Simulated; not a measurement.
# How the atoms of Na vibrate

Na in the hexagonal space group P6₃/mmc, with a = 3.726 Å and c = 6.054 Å. The arrows show how the atoms move in two of the vibrations at the zone centre; half a period later all arrows turn round. Modes computed with PBEsol by linear response (a plane-wave cutoff of 420 eV and 15 × 15 × 8 k-points), at the computed lattice constants.

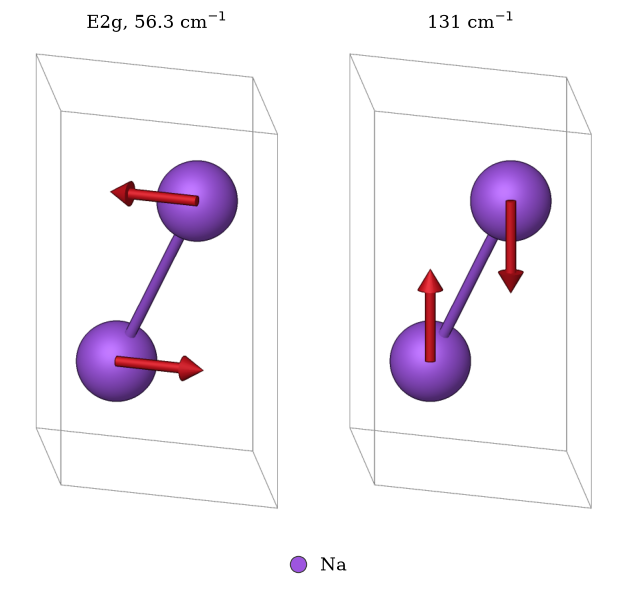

- The E2g mode at 56.3 cm⁻¹ is twofold, so the motion can also point elsewhere.
- The mode at 131 cm⁻¹.

This is not the usual form of Na, which has the space group Im3̄m.

Measured cost: 20 s on 4 threads of Arm Neoverse V1, shared host (DFPT phonons, PBEsol, Na, 2 atoms, k-mesh 15×15×8, cutoff 420 eV).
